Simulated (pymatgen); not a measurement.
# The Debye–Waller factor in a powder pattern: BaLiB₃S₆

BaLiB₃S₆ (space group Cc, No. 9), a = 15.116 Å, b = 8.824 Å, c = 8.179 Å and β = 117.5°. The lines were computed for X-rays of 1 Å by kinematic theory, once with the atoms at rest and then with B factors that average 1.29 Å², 2.59 Å² and 5.18 Å². Each pattern is scaled to its strongest line; the right panel compares each line with its height for atoms at rest, relative to the line at the lowest angle.

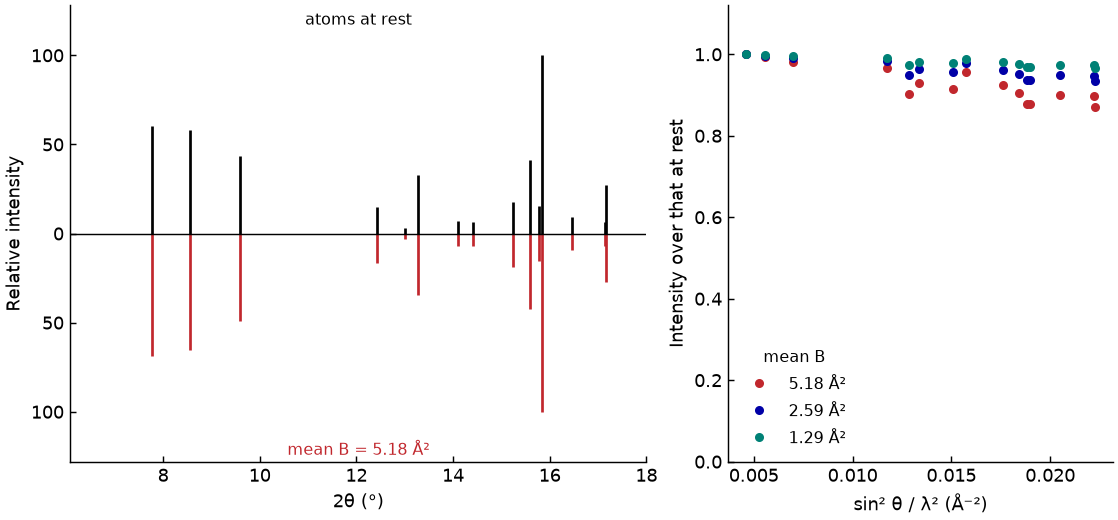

Thermal motion leaves every line where it is and weakens it by exp(−2B sin² θ/λ²), the more the higher the angle. (402̄) at 17.16°, the line at the highest angle that all runs share, keeps 87 % of its intensity when B averages 5.18 Å², measured against (110) at 7.78°. The formula with that mean B gives 83 %. The difference comes from the atoms' unlike B factors, which weigh differently in each line.

What the underlying runs cost (pymatgen, X-ray powder pattern, BaLiB3S6): 4 runs, 2.1 to 2.2 s each, on 1 thread of Arm Neoverse N1, shared host.
